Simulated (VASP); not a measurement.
# Bands of K₂Te along high-symmetry lines, by element

K₂Te (space group Fm3̄m, No. 225), a = 8.152 Å. Computed with LDA and spin–orbit coupling in VASP (6 × 6 × 6 k-points). The size of the dots shows how much of each state lies on each element, as shares of the weight projected on atoms.

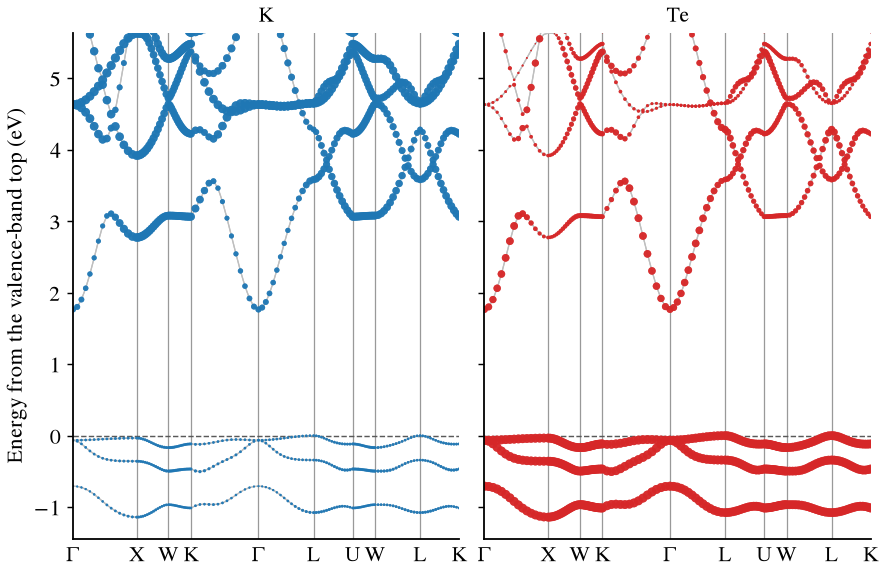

At the valence-band top, at L, 92 % of the weight lies on Te and 8 % on K. At the conduction-band bottom, at Γ, 57 % of the weight lies on Te and 43 % on K. On the lines shown, the highest filled state is at L, the lowest empty one at Γ. That makes an indirect gap of 1.76 eV. Vertical transitions start at 1.83 eV, at Γ. Gaps from LDA tend to fall short of measured ones, often by a third or more.

Cost of the run (VASP, SCF and bands, LDA, spin-orbit, K2Te, 3 atoms, k-mesh 6×6×6, cutoff 400 eV): 1.8 min of wall time on 4 MPI ranks of Intel Xeon 6975P-C (Granite Rapids), shared host.
